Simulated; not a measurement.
**FH9O3Si3Sn: single points with varied inputs**

Aim: run FH9O3Si3Sn under a spread of inputs, and see what each costs and gives.

Method: the settings change from run to run; program: unnamed code, Gaussian basis.

**1. The relaxed structure**

An earlier PBE0-D4 in a triple-zeta def2 set relaxation fixed the geometry. Sn takes a core potential in def2 sets; no spin-orbit term is included.

SMILES `[F][Sn]([O][SiH3])([O][SiH3])[O][SiH3]`, 17 atoms, charge 0, spin multiplicity 1.

Atoms are counted from 1 here; the program's logs count them from 0.

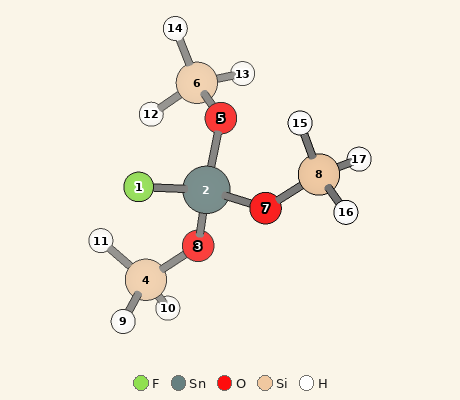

The structure; fluorine green, tin teal, oxygen red, silicon light orange, hydrogen white; atoms are numbered from 1 in the order of the file.

**2. B97/def2-TZVP**

in.yaml reads:

```yaml
crystal:
  periodic: [false, false, false]
  atoms:
    - {symbol: F, position_ang: [1.358201, -1.455787, -1.373760]}
    - {symbol: Sn, position_ang: [0.276473, -0.101674, -0.600033]}
    - {symbol: O, position_ang: [-1.518216, -0.763851, -0.559472]}
    - {symbol: Si, position_ang: [-2.244030, -2.235121, -0.714390]}
    - {symbol: O, position_ang: [0.930316, 0.291306, 1.158777]}
    - {symbol: Si, position_ang: [0.840786, -0.438824, 2.632116]}
    - {symbol: O, position_ang: [0.393184, 1.477323, -1.665665]}
    - {symbol: Si, position_ang: [1.078788, 2.964847, -1.482954]}
    - {symbol: H, position_ang: [-2.210503, -2.686143, -2.128903]}
    - {symbol: H, position_ang: [-3.649361, -2.077636, -0.268268]}
    - {symbol: H, position_ang: [-1.557112, -3.245031, 0.133437]}
    - {symbol: H, position_ang: [0.132341, -1.743179, 2.517729]}
    - {symbol: H, position_ang: [0.097003, 0.441514, 3.567358]}
    - {symbol: H, position_ang: [2.214642, -0.665869, 3.143498]}
    - {symbol: H, position_ang: [2.525288, 2.838145, -1.166103]}
    - {symbol: H, position_ang: [0.903107, 3.686093, -2.766076]}
    - {symbol: H, position_ang: [0.409990, 3.713285, -0.387190]}
basis:
  gaussian: {orbitals: def2-TZVP}
hamiltonian: {xc: {name: B97}}
output: {forces: true}
```

Started as:

```console
$ dft run in.yaml --threads 4 --pin off --events-out ev --progress --plain --max-ram 66560MiB --backend cuda --devices 0, --max-vram 37GiB
```

The log of the run, shortened:

```text
Functional definition: B97
  name "B97"
  cite "Becke, J. Chem. Phys. 107, 8554 (1997) doi:10.1063/1.475007"
[...]
      + integral(e_c_pw_opposite_spin*poly(b97_u_opposite, cos0, cos1, cos2))
2220 factors; their error is unknown
[...]
mean field -38473.27239832 eV, -1413.8666825177 hartree, gradient 4.8e-5 eV, S^2 0.000000; 0 other end points of the search recorded, 0 dependent functions left out
[...]
reference -38473.27244526 eV, -1413.8666842425 hartree; 53, 53 occupied and 286, 286 virtual orbitals, 2220 factors
Total energy: -38473.27244526 eV, -1413.8666842425 hartree
Atom 0 at     1.358201    -1.455787    -1.373760 Å, force     0.214772    -0.256003    -0.153606 eV/Å
Atom 1 at     0.276473    -0.101674    -0.600033 Å, force    -0.013409     0.021861    -0.008131 eV/Å
Atom 2 at    -1.518216    -0.763851    -0.559472 Å, force    -0.229238     0.049817     0.014588 eV/Å
Atom 3 at    -2.244030    -2.235121    -0.714390 Å, force    -0.128056    -0.194358    -0.024529 eV/Å
Atom 4 at     0.930316     0.291306     1.158777 Å, force     0.120031     0.140406     0.141309 eV/Å
Atom 5 at     0.840786    -0.438824     2.632116 Å, force     0.008652    -0.083902     0.224301 eV/Å
Atom 6 at     0.393184     1.477323    -1.665665 Å, force    -0.056850     0.103961    -0.202369 eV/Å
Atom 7 at     1.078788     2.964847    -1.482954 Å, force     0.087622     0.217377    -0.004269 eV/Å
Atom 8 at    -2.210503    -2.686143    -2.128903 Å, force    -0.007702    -0.004647     0.013007 eV/Å
Atom 9 at    -3.649361    -2.077636    -0.268268 Å, force     0.008915    -0.009808    -0.006698 eV/Å
Atom 10 at    -1.557112    -3.245031     0.133437 Å, force    -0.017006    -0.000883    -0.012734 eV/Å
Atom 11 at     0.132341    -1.743179     2.517729 Å, force     0.013185     0.012032     0.018751 eV/Å
Atom 12 at     0.097003     0.441514     3.567358 Å, force     0.008814    -0.013079     0.000520 eV/Å
Atom 13 at     2.214642    -0.665869     3.143498 Å, force    -0.015376    -0.000811     0.004390 eV/Å
Atom 14 at     2.525288     2.838145    -1.166103 Å, force    -0.010235     0.013031    -0.005993 eV/Å
Atom 15 at     0.903107     3.686093    -2.766076 Å, force     0.006163     0.000027     0.014972 eV/Å
Atom 16 at     0.409990     3.713285    -0.387190 Å, force     0.009719     0.004979    -0.013509 eV/Å
Dipole moment:    -0.128298     0.110333     0.182114 e Å
```

Wall time 4.5 s (1 × H100 (card shared with other runs) with 4 threads of AMD EPYC 7R13, shared host); peak host memory 1.1 GiB.

Largest force 0.368 eV/Å, dipole 1.19 D.

**3. PBE0/def2-TZVP**

Options: D4 dispersion.

in.yaml: that of step 2 with these lines changed.

```diff
@@ -22,3 +22,3 @@
   gaussian: {orbitals: def2-TZVP}
-hamiltonian: {xc: {name: B97}}
+hamiltonian: {xc: {name: PBE0}, dispersion: d4}
 output: {forces: true}
```

The command is unchanged.

The log of the run, shortened:

```text
Functional definition: PBE0
  name "PBE0"
  cite "Adamo & Barone, J. Chem. Phys. 110, 6158 (1999) doi:10.1063/1.478522"
  cite "Perdew, Burke & Ernzerhof, Phys. Rev. Lett. 77, 3865 (1996) doi:10.1103/PhysRevLett.77.3865"
  parent pbe
[...]
2270 factors; their error is unknown
[...]
mean field -38459.66947953 eV, -1413.3667844725 hartree, gradient 1.0e-5 eV, S^2 0.000000; 0 other end points of the search recorded, 0 dependent functions left out
[...]
reference -38459.66953346 eV, -1413.3667864542 hartree; 53, 53 occupied and 286, 286 virtual orbitals, 2270 factors
Total energy: -38460.09269118 eV, -1413.3823372138 hartree
Atom 0 at     1.358201    -1.455787    -1.373760 Å, force    -0.000001    -0.000101     0.000274 eV/Å
Atom 1 at     0.276473    -0.101674    -0.600033 Å, force     0.000286     0.000367    -0.000313 eV/Å
[...]
Atom 7 at     1.078788     2.964847    -1.482954 Å, force    -0.000024     0.000939     0.000526 eV/Å
Atom 8 at    -2.210503    -2.686143    -2.128903 Å, force     0.000093    -0.000556    -0.001165 eV/Å
Atom 9 at    -3.649361    -2.077636    -0.268268 Å, force    -0.001168    -0.000048    -0.000109 eV/Å
Atom 10 at    -1.557112    -3.245031     0.133437 Å, force     0.000178    -0.000968    -0.000394 eV/Å
Atom 11 at     0.132341    -1.743179     2.517729 Å, force     0.000453    -0.000229    -0.000123 eV/Å
Atom 12 at     0.097003     0.441514     3.567358 Å, force    -0.000190    -0.000295     0.000025 eV/Å
Atom 13 at     2.214642    -0.665869     3.143498 Å, force    -0.000109    -0.000517    -0.000201 eV/Å
Atom 14 at     2.525288     2.838145    -1.166103 Å, force     0.000748    -0.000074    -0.000706 eV/Å
Atom 15 at     0.903107     3.686093    -2.766076 Å, force     0.000606    -0.000740     0.000098 eV/Å
Atom 16 at     0.409990     3.713285    -0.387190 Å, force    -0.001102     0.000662    -0.000052 eV/Å
Dipole moment:    -0.130281     0.109223     0.189329 e Å
```

Run time: 3.7 s. Hardware: 1 × H100 (card shared with other runs) with 4 threads of AMD EPYC 7R13, shared host.

Largest force 0.005 eV/Å, dipole 1.22 D.

**4. wB97M-V/def2-SVPD**

Options: charge +1, multiplicity 2, atoms shaken by 0.08 Å.

in.yaml reads:

```yaml
crystal:
  periodic: [false, false, false]
  atoms:
    - {symbol: F, position_ang: [1.439053, -1.405591, -1.363714]}
    - {symbol: Sn, position_ang: [0.207067, -0.113289, -0.650601]}
    - {symbol: O, position_ang: [-1.463420, -0.901870, -0.472969]}
    - {symbol: Si, position_ang: [-2.239418, -2.165183, -0.787676]}
    - {symbol: O, position_ang: [1.004121, 0.267573, 1.086359]}
    - {symbol: Si, position_ang: [0.757318, -0.430962, 2.659534]}
    - {symbol: O, position_ang: [0.456211, 1.566499, -1.571837]}
    - {symbol: Si, position_ang: [1.083431, 2.924173, -1.489558]}
    - {symbol: H, position_ang: [-2.186629, -2.689516, -2.167859]}
    - {symbol: H, position_ang: [-3.695894, -1.975683, -0.296418]}
    - {symbol: H, position_ang: [-1.650008, -3.245682, 0.202392]}
    - {symbol: H, position_ang: [0.007607, -1.738082, 2.519454]}
    - {symbol: H, position_ang: [0.258140, 0.436827, 3.641292]}
    - {symbol: H, position_ang: [2.182866, -0.743284, 3.055522]}
    - {symbol: H, position_ang: [2.522291, 2.746257, -1.336199]}
    - {symbol: H, position_ang: [0.717990, 3.690556, -2.781177]}
    - {symbol: H, position_ang: [0.345414, 3.796806, -0.414292]}
basis:
  gaussian: {orbitals: def2-SVPD}
total_charge: 1
magnetization: {spin_polarized: true, initial_magnetization: 1}
hamiltonian: {xc: {name: wB97M-V}}
```

Started as:

```console
$ dft run in.yaml --threads 4 --pin off --events-out ev --progress --plain --max-ram 66560MiB --backend cpu
```

The log of the run, shortened:

```text
Functional definition: wB97M-V
  name "wB97M-V"
  cite "Mardirossian & Head-Gordon, J. Chem. Phys. 144, 214110 (2016) doi:10.1063/1.4952647"
  cite "Becke, J. Chem. Phys. 107, 8554 (1997) doi:10.1063/1.475007"
  cite "Vydrov & Van Voorhis, J. Chem. Phys. 133, 244103 (2010) doi:10.1063/1.3521275"
  # Of w^i u^j: cxij and so on, Table III.
[...]
  gx(w, u) = 1 - cx + cx01*u + cx10*w
  gss(w, u) = css00 + css04*u^4 + css10*w + css20*w^2 + css43*w^4*u^3
  gos(w, u) = cos00 + cos10*w + (cos20 + cos21*u)*w^2 + (cos60 + cos61*u)*w^6
[...]
      + integral(e_c_pw_mod_opposite_spin*gos(b97_w_opposite, b97_u_opposite)) + vv10(b, c)
2409 factors; their error is unknown
989 factors; integrals over basis functions are off by at most 5.0e-6 eV
[...]
mean field -38441.01729510 eV, -1412.6813293377 hartree, gradient 1.1e-5 eV, S^2 0.760779; 6 other end points of the search recorded, 0 dependent functions left out
reference -38441.01738994 eV, -1412.6813328229 hartree; 53, 52 occupied and 215, 216 virtual orbitals, 2409 factors
Total energy: -38441.01738994 eV, -1412.6813328229 hartree
```

Run time: 3 min. Hardware: 4 threads of AMD EPYC 7R13, shared host; peak memory 4 GiB.

⟨S²⟩ 0.761.

**5. PBE/x2c-TZVPPall**

in.yaml reads:

```yaml
crystal:
  periodic: [false, false, false]
  atoms:
    - {symbol: F, position_ang: [1.358201, -1.455787, -1.373760]}
    - {symbol: Sn, position_ang: [0.276473, -0.101674, -0.600033]}
    - {symbol: O, position_ang: [-1.518216, -0.763851, -0.559472]}
    - {symbol: Si, position_ang: [-2.244030, -2.235121, -0.714390]}
    - {symbol: O, position_ang: [0.930316, 0.291306, 1.158777]}
    - {symbol: Si, position_ang: [0.840786, -0.438824, 2.632116]}
    - {symbol: O, position_ang: [0.393184, 1.477323, -1.665665]}
    - {symbol: Si, position_ang: [1.078788, 2.964847, -1.482954]}
    - {symbol: H, position_ang: [-2.210503, -2.686143, -2.128903]}
    - {symbol: H, position_ang: [-3.649361, -2.077636, -0.268268]}
    - {symbol: H, position_ang: [-1.557112, -3.245031, 0.133437]}
    - {symbol: H, position_ang: [0.132341, -1.743179, 2.517729]}
    - {symbol: H, position_ang: [0.097003, 0.441514, 3.567358]}
    - {symbol: H, position_ang: [2.214642, -0.665869, 3.143498]}
    - {symbol: H, position_ang: [2.525288, 2.838145, -1.166103]}
    - {symbol: H, position_ang: [0.903107, 3.686093, -2.766076]}
    - {symbol: H, position_ang: [0.409990, 3.713285, -0.387190]}
basis:
  gaussian: {orbitals: x2c-TZVPPall}
hamiltonian: {xc: {name: PBE}}
output: {forces: true}
```

Started as:

```console
$ dft run in.yaml --threads 4 --pin off --events-out ev --progress --plain --max-ram 66560MiB --backend cuda --devices 0, --max-vram 37GiB
```

The log of the run, shortened:

```text
Functional definition: PBE
  name "PBE"
  cite "Perdew, Burke & Ernzerhof, Phys. Rev. Lett. 77, 3865 (1996) doi:10.1103/PhysRevLett.77.3865"
  parent pbe
[...]
2614 factors; their error is unknown
[...]
mean field -200745.76780481 eV, -7377.2708964581 hartree, gradient 3.1e-5 eV, S^2 0.000000; 0 other end points of the search recorded, 0 dependent functions left out
[...]
reference -200745.76786911 eV, -7377.2708988210 hartree; 67, 67 occupied and 369, 369 virtual orbitals, 2614 factors
Total energy: -200745.76786911 eV, -7377.2708988210 hartree
Relativity: scalar
Atom 0 at     1.358201    -1.455787    -1.373760 Å, force     0.475813    -0.581498    -0.347858 eV/Å
Atom 1 at     0.276473    -0.101674    -0.600033 Å, force    -0.024518     0.007567     0.045089 eV/Å
Atom 2 at    -1.518216    -0.763851    -0.559472 Å, force    -0.552565     0.232223     0.061287 eV/Å
[...]
Atom 7 at     1.078788     2.964847    -1.482954 Å, force     0.162438     0.307945     0.082267 eV/Å
Atom 8 at    -2.210503    -2.686143    -2.128903 Å, force    -0.012634    -0.064933    -0.150009 eV/Å
Atom 9 at    -3.649361    -2.077636    -0.268268 Å, force    -0.149857     0.024631     0.046545 eV/Å
Atom 10 at    -1.557112    -3.245031     0.133437 Å, force     0.049727    -0.127532     0.083123 eV/Å
Atom 11 at     0.132341    -1.743179     2.517729 Å, force    -0.066805    -0.140180     0.023895 eV/Å
Atom 12 at     0.097003     0.441514     3.567358 Å, force    -0.075080     0.092092     0.109422 eV/Å
Atom 13 at     2.214642    -0.665869     3.143498 Å, force     0.146940    -0.022886     0.061605 eV/Å
Atom 14 at     2.525288     2.838145    -1.166103 Å, force     0.158409     0.012632     0.027349 eV/Å
Atom 15 at     0.903107     3.686093    -2.766076 Å, force    -0.022877     0.068444    -0.139483 eV/Å
Atom 16 at     0.409990     3.713285    -0.387190 Å, force    -0.062544     0.102009     0.109064 eV/Å
Dipole moment:    -0.121928     0.108032     0.168572 e Å
```

Wall time 5.5 s (1 × H100 (card shared with other runs) with 4 threads of AMD EPYC 7R13, shared host).

Largest force 0.828 eV/Å, dipole 1.13 D.

**6. PBE0/def2-SVP**

Set apart from the defaults: charge +1, multiplicity 2, high accuracy.

in.yaml: that of step 5 with these lines changed.

```diff
@@ -21,4 +21,6 @@
 basis:
-  gaussian: {orbitals: x2c-TZVPPall}
-hamiltonian: {xc: {name: PBE}}
-output: {forces: true}
+  gaussian: {orbitals: def2-SVP}
+total_charge: 1
+magnetization: {spin_polarized: true, initial_magnetization: 1}
+hamiltonian: {xc: {name: PBE0}}
+accuracy: high
```

Started as:

```console
$ dft run in.yaml --threads 4 --pin off --events-out ev --progress --plain --max-ram 66560MiB --backend cpu
```

The log of the run, shortened:

```text
Functional definition: PBE0
  name "PBE0"
  cite "Adamo & Barone, J. Chem. Phys. 110, 6158 (1999) doi:10.1063/1.478522"
  cite "Perdew, Burke & Ernzerhof, Phys. Rev. Lett. 77, 3865 (1996) doi:10.1103/PhysRevLett.77.3865"
  parent pbe
[...]
4139 factors; integrals over basis functions are off by at most 1.9e-8 eV
[...]
mean field -38428.67007521 eV, -1412.2275773757 hartree, gradient 7.7e-8 eV, S^2 0.755746; 10 other end points of the search recorded, 0 dependent functions left out
reference -38428.67007959 eV, -1412.2275775368 hartree; 53, 52 occupied and 128, 129 virtual orbitals, 4139 factors
Total energy: -38428.67007959 eV, -1412.2275775368 hartree
```

Wall time 2 min (4 threads of AMD EPYC 7R13, shared host); peak memory 2 GiB.

⟨S²⟩ 0.756.

**7. wB97X-V/def2-SVP**

Set apart from the defaults: charge +1, multiplicity 2, a point charge of 1.00 e beside it, the search for lower states set to off.

in.yaml: that of step 6 with these lines changed.

```diff
@@ -21,6 +21,7 @@
 basis:
-  gaussian: {orbitals: def2-SVP}
+  gaussian: {orbitals: def2-SVP, point_charges: [{charge: 1.00, position_ang: [6.895, 0.186, -0.829]}]}
 total_charge: 1
 magnetization: {spin_polarized: true, initial_magnetization: 1}
-hamiltonian: {xc: {name: PBE0}}
-accuracy: high
+hamiltonian: {xc: {name: wB97X-V}}
+scf: {lower_state_search: off}
+output: {forces: true}
```

Launched as before.

The log of the run, shortened:

```text
Functional definition: wB97X-V
  name "wB97X-V"
  cite "Mardirossian & Head-Gordon, Phys. Chem. Chem. Phys. 16, 9904 (2014) doi:10.1039/C3CP54374A"
  cite "Becke, J. Chem. Phys. 107, 8554 (1997) doi:10.1063/1.475007"
  cite "Vydrov & Van Voorhis, J. Chem. Phys. 133, 244103 (2010) doi:10.1063/1.3521275"
[...]
      + integral(e_c_pw_opposite_spin*poly(b97_u_opposite, cos0, cos1)) + vv10(b, c)
[...]
1804 factors; integrals over basis functions are off by at most 1.2e-3 eV
562 factors; integrals over basis functions are off by at most 6.8e-6 eV
[...]
mean field -38438.39789561 eV, -1412.5850681819 hartree, gradient 4.6e-6 eV, S^2 0.762738; 0 other end points of the search recorded, 0 dependent functions left out
[...]
reference -38438.39789278 eV, -1412.5850680779 hartree; 53, 52 occupied and 128, 129 virtual orbitals, 1804 factors
Total energy: -38438.39789278 eV, -1412.5850680779 hartree
[...]
Atom 9 at    -3.649361    -2.077636    -0.268268 Å, force     0.083327     0.004314    -0.203492 eV/Å
Atom 10 at    -1.557112    -3.245031     0.133437 Å, force     0.852623    -0.393331    -0.004410 eV/Å
Atom 11 at     0.132341    -1.743179     2.517729 Å, force    -0.101564    -0.167175    -0.232499 eV/Å
Atom 12 at     0.097003     0.441514     3.567358 Å, force    -0.055425    -0.001876    -0.081191 eV/Å
Atom 13 at     2.214642    -0.665869     3.143498 Å, force     0.089385    -0.060703    -0.127503 eV/Å
Atom 14 at     2.525288     2.838145    -1.166103 Å, force     0.146243    -0.194727     0.049762 eV/Å
Atom 15 at     0.903107     3.686093    -2.766076 Å, force     0.024896    -0.086163    -0.038574 eV/Å
Atom 16 at     0.409990     3.713285    -0.387190 Å, force    -0.010422    -0.102463     0.089309 eV/Å
Dipole moment:    -1.771585    -1.353870     0.001266 e Å
Checks for a lower state left out: stability, starts, cluster_reference, orbital_swaps, neighbouring_geometries, increment
```

Run time: 22 s. Hardware: 4 threads of AMD EPYC 7R13, shared host; peak memory 1.2 GiB.

Largest force 3.852 eV/Å, ⟨S²⟩ 0.763.

**8. wB97X/def2-TZVPP**

Set apart from the defaults: coordinates scaled by 1.05, density fitting with def2-universal-jkfit, finite nuclei.

in.yaml reads:

```yaml
crystal:
  periodic: [false, false, false]
  atoms:
    - {symbol: F, position_ang: [1.426111, -1.528576, -1.442448]}
    - {symbol: Sn, position_ang: [0.290297, -0.106758, -0.630035]}
    - {symbol: O, position_ang: [-1.594127, -0.802044, -0.587445]}
    - {symbol: Si, position_ang: [-2.356232, -2.346877, -0.750110]}
    - {symbol: O, position_ang: [0.976832, 0.305872, 1.216716]}
    - {symbol: Si, position_ang: [0.882825, -0.460766, 2.763722]}
    - {symbol: O, position_ang: [0.412843, 1.551190, -1.748948]}
    - {symbol: Si, position_ang: [1.132728, 3.113090, -1.557101]}
    - {symbol: H, position_ang: [-2.321028, -2.820450, -2.235348]}
    - {symbol: H, position_ang: [-3.831829, -2.181518, -0.281682]}
    - {symbol: H, position_ang: [-1.634967, -3.407283, 0.140108]}
    - {symbol: H, position_ang: [0.138958, -1.830338, 2.643616]}
    - {symbol: H, position_ang: [0.101854, 0.463589, 3.745726]}
    - {symbol: H, position_ang: [2.325374, -0.699163, 3.300673]}
    - {symbol: H, position_ang: [2.651552, 2.980053, -1.224409]}
    - {symbol: H, position_ang: [0.948262, 3.870397, -2.904380]}
    - {symbol: H, position_ang: [0.430490, 3.898949, -0.406549]}
basis:
  gaussian: {orbitals: def2-TZVPP, fitting: {mean_field: def2-universal-jkfit}, nuclear_model: gaussian}
hamiltonian: {xc: {name: wB97X}}
output: {forces: true}
```

Started as:

```console
$ dft run in.yaml --threads 4 --pin off --events-out ev --progress --plain --max-ram 66560MiB --backend cuda --devices 0, --max-vram 37GiB
```

The log of the run:

```text
Functional definition: wB97X
  name "wB97X"
  cite "Chai & Head-Gordon, J. Chem. Phys. 128, 084106 (2008) doi:10.1063/1.2834918"
  cite "Becke, J. Chem. Phys. 107, 8554 (1997) doi:10.1063/1.475007"
  parameter omega = 0.3/bohr
  parameter cx = 0.157706
  parameter cx1 = 0.726479
  parameter cx2 = 1.04760
  parameter cx3 = -5.70635
  parameter cx4 = 13.2794
  parameter css1 = -4.33879
  parameter css2 = 18.2308
  parameter css3 = -31.7430
  parameter css4 = 17.2901
  parameter cos1 = 2.37031
  parameter cos2 = -11.3995
  parameter cos3 = 6.58405
  parameter cos4 = -3.78132
  # The coefficients of nought are those of the uniform gas.
  exchange = spin_sum(e_x_unif_sr(omega)*poly(b97_u_x, 1 - cx, cx1, cx2, cx3, cx4)) + cx*exact_x_sr(omega)
      + exact_x_lr(omega)
  correlation = spin_sum(e_c_pw_same_spin*poly(b97_u_same, 1, css1, css2, css3, css4))
      + integral(e_c_pw_opposite_spin*poly(b97_u_opposite, 1, cos1, cos2, cos3, cos4))
1072 factors; integrals over basis functions are off by at most 1.6e0 eV
1072 factors; integrals over basis functions are off by at most 5.0e-6 eV
mean field evaluation 1: about -38463.4524 eV, gradient 9.0e1 eV
mean field evaluation 2: about -38454.1427 eV, gradient 1.2e2 eV
mean field evaluation 4: about -38476.6851 eV, gradient 5.0e0 eV
mean field evaluation 8: about -38476.7153 eV, gradient 8.3e-2 eV
mean field evaluation 16: about -38476.7153 eV, gradient 5.6e-5 eV
mean field -38476.71531599 eV, -1413.9932074082 hartree, gradient 2.2e-5 eV, S^2 0.000000; 0 other end points of the search recorded, 0 dependent functions left out
the calculation of the forces begins
reference -38476.71525338 eV, -1413.9932051074 hartree; 53, 53 occupied and 373, 373 virtual orbitals, 1072 factors
Total energy: -38476.71525338 eV, -1413.9932051074 hartree
Atom 0 at     1.426111    -1.528576    -1.442448 Å, force    -1.117148     1.395151     0.791693 eV/Å
Atom 1 at     0.290297    -0.106758    -0.630035 Å, force     0.009738    -0.037786     0.074730 eV/Å
Atom 2 at    -1.594127    -0.802044    -0.587445 Å, force     0.893475    -0.987042    -0.207854 eV/Å
Atom 3 at    -2.356232    -2.346877    -0.750110 Å, force     0.405202     0.574557     0.038600 eV/Å
Atom 4 at     0.976832     0.305872     1.216716 Å, force    -0.707221    -1.174763     0.000823 eV/Å
Atom 5 at     0.882825    -0.460766     2.763722 Å, force    -0.023540     0.227487    -0.679527 eV/Å
Atom 6 at     0.412843     1.551190    -1.748948 Å, force     0.625066     0.075478     1.225576 eV/Å
Atom 7 at     1.132728     3.113090    -1.557101 Å, force    -0.231971    -0.630272     0.042558 eV/Å
Atom 8 at    -2.321028    -2.820450    -2.235348 Å, force    -0.012546     0.427516     1.223320 eV/Å
Atom 9 at    -3.831829    -2.181518    -0.281682 Å, force     1.252252    -0.067126    -0.379944 eV/Å
Atom 10 at    -1.634967    -3.407283     0.140108 Å, force    -0.566370     0.895907    -0.711841 eV/Å
Atom 11 at     0.138958    -1.830338     2.643616 Å, force     0.597656     1.115173     0.061513 eV/Å
Atom 12 at     0.101854     0.463589     3.745726 Å, force     0.650221    -0.731817    -0.858415 eV/Å
Atom 13 at     2.325374    -0.699163     3.300673 Å, force    -1.186495     0.227504    -0.495495 eV/Å
Atom 14 at     2.651552     2.980053    -1.224409 Å, force    -1.258209     0.071628    -0.281674 eV/Å
Atom 15 at     0.948262     3.870397    -2.904380 Å, force     0.117857    -0.701513     1.105283 eV/Å
Atom 16 at     0.430490     3.898949    -0.406549 Å, force     0.552034    -0.680082    -0.949347 eV/Å
Dipole moment:    -0.158833     0.119038     0.253564 e Å
```

Run time: 9.5 s. Hardware: 1 × H100 (card shared with other runs) with 4 threads of AMD EPYC 7R13, shared host.

Largest force 1.955 eV/Å, dipole 1.55 D.

[end of part 1 of 2]
